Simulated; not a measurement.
# Bands of ZnCdTe₂ along high-symmetry lines

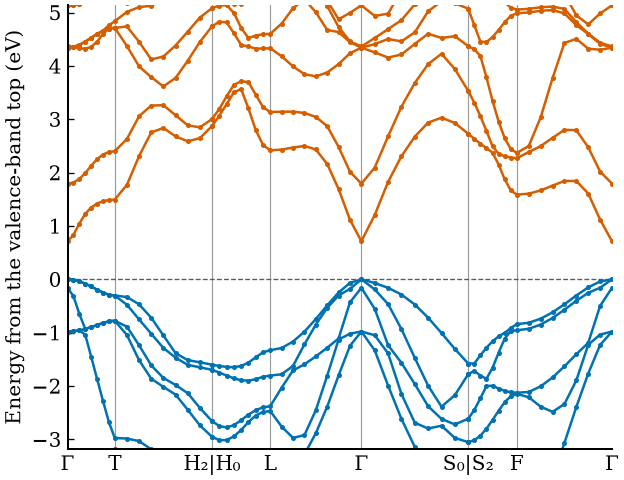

ZnCdTe₂ in the trigonal space group R3m; a = 4.430 Å and c = 21.857 Å. The bands below were computed with PBEsol (a plane-wave cutoff of 420 eV and 9 × 9 × 9 k-points). Dots are the computed points. Zero is the top of the valence band.

Both band edges lie at Γ on this path. The gap is 0.71 eV and direct on this path, to within 0.01 eV. No spin–orbit coupling is included, which for Te changes the bands noticeably. Whether ZnCdTe₂ takes this structure at room conditions isn't tested here.

What the underlying runs cost (PBEsol, ZnCdTe2, 4 atoms, k-mesh 9×9×9, cutoff 420 eV), all on 2 threads of Intel Xeon Platinum 8375C at 2.90GHz (Ice Lake), shared host:

| run | dense mesh | wall time |
| --- | --- | --- |
| cell relaxation | – | 31 s |
| SCF, dense-mesh levels and bands, from a saved state | 18×18×18 | 81 s |
